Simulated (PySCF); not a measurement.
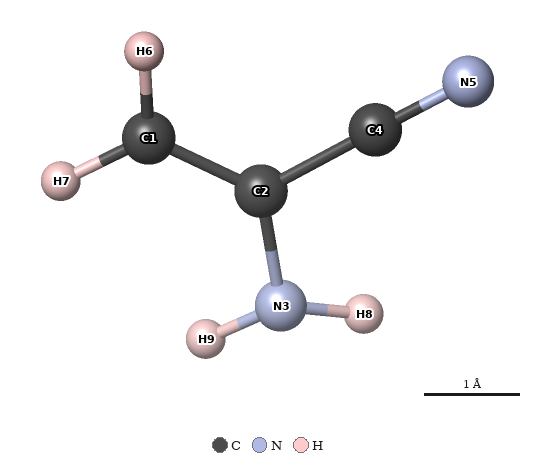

**Figure 1.** The structure (ball-and-stick view, seen at a tilt; atoms are numbered from 1 in the order of the input).

# Energy and gradient calculation, with input and output: C$_{3}$H$_{4}$N$_{2}$

The run: energy and gradient calculation of C$_{3}$H$_{4}$N$_{2}$. Method and program: wB97X/STO-3G, RKS (PySCF 2.14.0).

The geometry comes from this level: PBE0-D4/def2-TZVP. Figures and captions count atoms from 1; the log counts them from 0 in places.

The input (calc.py)
```python
import pyscf.grad
from pyscf import gto, dft

mol = gto.M(
    atom='''
C        0.707700       1.086900      -0.244600
C       -0.023200      -0.021400      -0.080200
N        0.320500      -1.131300       0.671000
C       -1.269600      -0.148300      -0.781000
N       -2.280600      -0.263700      -1.318500
H        0.376400       1.863700      -0.916500
H        1.648900       1.219100       0.274600
H       -0.448200      -1.669100       1.036100
H        1.056500      -0.982100       1.342000
''',
    max_memory=1860,
    basis='sto-3g',
    charge=0,
    verbose=4,
)

ks = dft.RKS(mol)
ks.xc = 'wb97x'
ks.conv_tol = 1e-10
ks.grids.level = 5
ks.kernel()
if not ks.converged:
    ks = ks.newton().run(ks.mo_coeff, ks.mo_occ)

e_tot = ks.e_tot
print('E = %.10f Eh' % e_tot)
grad = ks.Gradients().kernel()
ks.analyze()
```

Machine: 1 thread of Arm Neoverse V1, 24 GiB of memory available, shared host.

Launch command:
```bash
OMP_NUM_THREADS=1 python calc.py
```

Log
```
PySCF version 2.14.0

[INPUT] num. atoms = 9
[INPUT] num. electrons = 36
[INPUT] charge = 0
[INPUT] spin (= nelec alpha-beta = 2S) = 0
[INPUT] symmetry False subgroup None
[INPUT] Mole.unit = angstrom
[INPUT] Symbol           X                Y                Z      unit          X                Y                Z       unit  Magmom
[INPUT]  1 C      0.707700000000   1.086900000000  -0.244600000000 AA    1.337359178355   2.053943324790  -0.462227010069 Bohr   0.0
[INPUT]  2 C     -0.023200000000  -0.021400000000  -0.080200000000 AA   -0.043841646090  -0.040440139066  -0.151556035190 Bohr   0.0
[INPUT]  3 N      0.320500000000  -1.131300000000   0.671000000000 AA    0.605657222923  -2.137847164720   1.268006229583 Bohr   0.0
[INPUT]  4 C     -1.269600000000  -0.148300000000  -0.781000000000 AA   -2.399196287748  -0.280246384273  -1.475876103285 Bohr   0.0
[INPUT]  5 N     -2.280600000000  -0.263700000000  -1.318500000000 AA   -4.309709399683  -0.498320779048  -2.491603895239 Bohr   0.0
[INPUT]  6 H      0.376400000000   1.863700000000  -0.916500000000 AA    0.711292913286   3.521882578352  -1.731933993164 Bohr   0.0
[INPUT]  7 H      1.648900000000   1.219100000000   0.274600000000 AA    3.115969406795   2.303765118457   0.518918793806 Bohr   0.0
[INPUT]  8 H     -0.448200000000  -1.669100000000   1.036100000000 AA   -0.846975249030  -3.154141874512   1.957945237662 Bohr   0.0
[INPUT]  9 H      1.056500000000  -0.982100000000   1.342000000000 AA    1.996495650603  -1.855900026935   2.536012459166 Bohr   0.0

nuclear repulsion = 145.586394358181
number of shells = 19
number of NR pGTOs = 87
number of NR cGTOs = 29
basis = sto-3g
ecp = {}

******** <class 'pyscf.dft.rks.RKS'> ********
method = RKS
initial guess = minao
damping factor = 0
level_shift factor = 0
DIIS = <class 'pyscf.scf.diis.CDIIS'>
diis_start_cycle = 1
diis_space = 8
diis_damp = 0
SCF conv_tol = 1e-10
SCF conv_tol_grad = None
SCF max_cycles = 50
direct_scf = True
direct_scf_tol = 1e-13
XC library pyscf.dft.libxc version 7.0.0
    S. Lehtola, C. Steigemann, M. J.T. Oliveira, and M. A.L. Marques.,  SoftwareX 7, 1–5 (2018)
XC functionals = wb97x
radial grids:
    Treutler-Ahlrichs [JCP 102, 346 (1995); DOI:10.1063/1.469408] (M4) radial grids

becke partition: Becke, JCP 88, 2547 (1988); DOI:10.1063/1.454033
pruning grids: <function nwchem_prune>
grids dens level: 5
symmetrized grids: False
atomic radii adjust function: <function treutler_atomic_radii_adjust>
small_rho_cutoff = 0
Set gradient conv threshold to 1e-05
Initial guess from minao.
tot grids = 307328
init E= -224.220597882674
  HOMO = -0.186002109102762  LUMO = 0.034938573589796  gap/eV = 6.01210
cycle= 1 E= -223.133756230527  delta_E= 1.09  |g|= 0.617  |ddm|= 4.27
  HOMO = -0.239888126955394  LUMO = 0.144534788801788  gap/eV = 10.46068
cycle= 2 E= -223.065484373722  delta_E= 0.0683  |g|= 0.848  |ddm|= 1.43
  HOMO = -0.239746584369849  LUMO = 0.164586012108673  gap/eV = 11.00245
cycle= 3 E= -223.248394911956  delta_E= -0.183  |g|= 0.0441  |ddm|= 0.837
  HOMO = -0.252728285085408  LUMO = 0.162489425415804  gap/eV = 11.29865
cycle= 4 E= -223.249006537691  delta_E= -0.000612  |g|= 0.0206  |ddm|= 0.0796
  HOMO = -0.250075800499464  LUMO = 0.161695185975196  gap/eV = 11.20486
cycle= 5 E= -223.24913664485  delta_E= -0.00013  |g|= 0.00197  |ddm|= 0.0312
  HOMO = -0.249672605188719  LUMO = 0.162259937229186  gap/eV = 11.20926
cycle= 6 E= -223.249138651671  delta_E= -2.01e-06  |g|= 0.000814  |ddm|= 0.00563
  HOMO = -0.249756302971389  LUMO = 0.16226240680236  gap/eV = 11.21160
cycle= 7 E= -223.249138874651  delta_E= -2.23e-07  |g|= 0.000331  |ddm|= 0.00158
  HOMO = -0.24977920496389  LUMO = 0.162229421085721  gap/eV = 11.21133
cycle= 8 E= -223.24913891232  delta_E= -3.77e-08  |g|= 4.82e-05  |ddm|= 0.000584
  HOMO = -0.249764235905435  LUMO = 0.16223766541684  gap/eV = 11.21114
cycle= 9 E= -223.249138913611  delta_E= -1.29e-09  |g|= 1.21e-05  |ddm|= 9.64e-05
  HOMO = -0.249765934517133  LUMO = 0.162237284960992  gap/eV = 11.21118
cycle= 10 E= -223.249138913763  delta_E= -1.52e-10  |g|= 2.57e-06  |ddm|= 3.89e-05
  HOMO = -0.249765867247055  LUMO = 0.162236990409109  gap/eV = 11.21117
cycle= 11 E= -223.249138913771  delta_E= -7.84e-12  |g|= 4.51e-07  |ddm|= 9.23e-06
  HOMO = -0.249765918212283  LUMO = 0.162237019549387  gap/eV = 11.21117
```

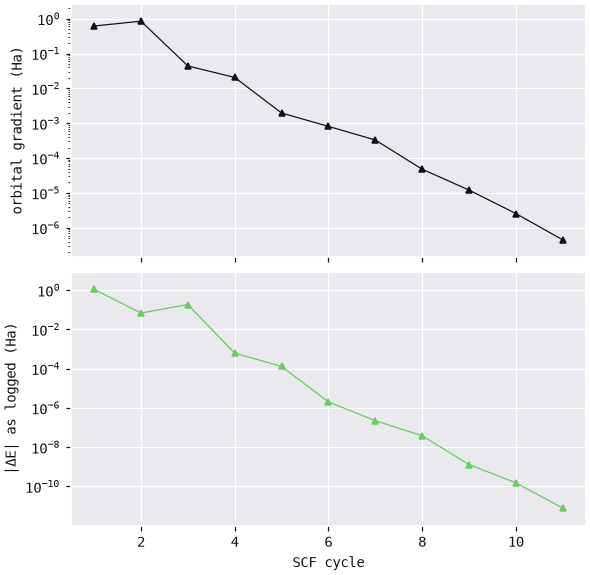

**Figure 2.** Convergence of the self-consistent field: orbital gradient and size of the energy change against the SCF cycle. The residual falls almost steadily, with no more than small rises.

```
Extra cycle  E= -223.249138913772  delta_E= -5.68e-13  |g|= 3.02e-07  |ddm|= 1.06e-06
converged SCF energy = -223.249138913772
E = -223.2491389138 Eh

******** <class 'pyscf.grad.rks.Gradients'> for <class 'pyscf.dft.rks.RKS'> ********
unit = Eh/Bohr
grid_response = False
--------------- RKS gradients ---------------
         x                y                z
0 C    -0.0057468420    -0.0011648479    -0.0022686808
1 C    -0.0067084347    -0.0271322893     0.0078687830
2 N    -0.0144254079     0.0199507878     0.0094278581
3 C    -0.0686010955    -0.0059569923    -0.0371794878
4 N     0.0986186610     0.0103026624     0.0532527934
5 H     0.0016447722    -0.0068476287     0.0048739465
6 H    -0.0058959154    -0.0015797978    -0.0029280322
7 H     0.0239679699     0.0169562195    -0.0118082052
8 H    -0.0228557142    -0.0045238604    -0.0212433111
----------------------------------------------
**** SCF Summaries ****
Total Energy =                        -223.249138913771503
Nuclear Repulsion Energy =             145.586394358180542
One-electron Energy =                 -589.958691697755057
Two-electron Energy =                  221.123158425803013
Two-electron Coulomb Energy =          252.659583181213577
DFT Exchange-Correlation Energy =      -31.536424755410557
HOMO-LUMO gap [eV] =                    11.211170980806850
**** MO energy ****
MO #1   energy= -14.2438611020192  occ= 2
MO #2   energy= -14.2226823121638  occ= 2
MO #3   energy= -10.1762650932602  occ= 2
MO #4   energy= -10.120670411125   occ= 2
MO #5   energy= -10.070405951055   occ= 2
MO #6   energy= -1.03674336628207  occ= 2
MO #7   energy= -1.00254541734726  occ= 2
MO #8   energy= -0.858532423299835 occ= 2
MO #9   energy= -0.726631074882424 occ= 2
MO #10  energy= -0.625477763603087 occ= 2
MO #11  energy= -0.580707850866999 occ= 2
MO #12  energy= -0.513243515444546 occ= 2
MO #13  energy= -0.481786729595282 occ= 2
MO #14  energy= -0.463266849198122 occ= 2
MO #15  energy= -0.39878653601998  occ= 2
MO #16  energy= -0.391868571101926 occ= 2
MO #17  energy= -0.370328572110538 occ= 2
MO #18  energy= -0.249765918212283 occ= 2
MO #19  energy= 0.162237019549387  occ= 0
MO #20  energy= 0.240429215417171  occ= 0
MO #21  energy= 0.334335841083685  occ= 0
MO #22  energy= 0.41380451147704   occ= 0
MO #23  energy= 0.466351394229509  occ= 0
MO #24  energy= 0.537970917423003  occ= 0
MO #25  energy= 0.5522749126336    occ= 0
MO #26  energy= 0.560955238710452  occ= 0
MO #27  energy= 0.734838912917533  occ= 0
MO #28  energy= 0.825821825857504  occ= 0
MO #29  energy= 1.14034442879656   occ= 0
 ** Mulliken pop on meta-lowdin orthogonal AOs  **
 ** Mulliken pop  **
pop of  0 C 1s            1.99967
pop of  0 C 2s            1.02682
pop of  0 C 2px           1.03553
pop of  0 C 2py           1.02160
pop of  0 C 2pz           1.06891
pop of  1 C 1s            1.99969
pop of  1 C 2s            0.98621
pop of  1 C 2px           0.97722
pop of  1 C 2py           0.96978
pop of  1 C 2pz           0.99262
pop of  2 N 1s            1.99977
pop of  2 N 2s            1.27084
pop of  2 N 2px           1.22692
pop of  2 N 2py           1.33524
pop of  2 N 2pz           1.39423
pop of  3 C 1s            1.99984
pop of  3 C 2s            1.03275
pop of  3 C 2px           0.99235
pop of  3 C 2py           0.97983
pop of  3 C 2pz           0.98805
pop of  4 N 1s            1.99984
pop of  4 N 2s            1.64691
pop of  4 N 2px           1.31299
pop of  4 N 2py           1.03464
pop of  4 N 2pz           1.11792
pop of  5 H 1s            0.94000
pop of  6 H 1s            0.94865
pop of  7 H 1s            0.84937
pop of  8 H 1s            0.85181
 ** Mulliken atomic charges  **
charge of    0C =     -0.15253
charge of    1C =      0.07447
charge of    2N =     -0.22701
charge of    3C =      0.00718
charge of    4N =     -0.11230
charge of    5H =      0.06000
charge of    6H =      0.05135
charge of    7H =      0.15063
charge of    8H =      0.14819
Dipole moment(X, Y, Z, Debye):  2.00238, -0.11615,  2.68130
```

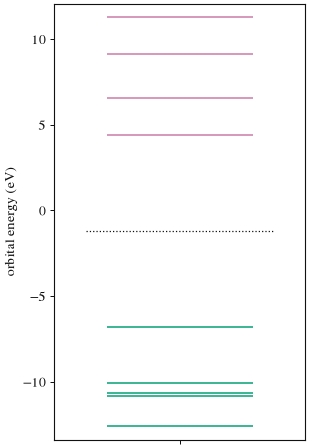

**Figure 3.** Orbital energies near the frontier; the dotted line parts filled from empty levels, and levels within 0.02 eV of each other stand side by side. Highest filled −6.80 eV, lowest empty 4.41 eV, 11.21 eV apart.

Summary

- outcome: converged
- total energy: −223.249139 hartree
- basis functions: 29
- largest force: 5.788 eV/Å
- HOMO: −6.80 eV
- LUMO: 4.41 eV
- dipole moment: 3.35 D
- wall time: 17 s
- peak memory: 0.36 GiB
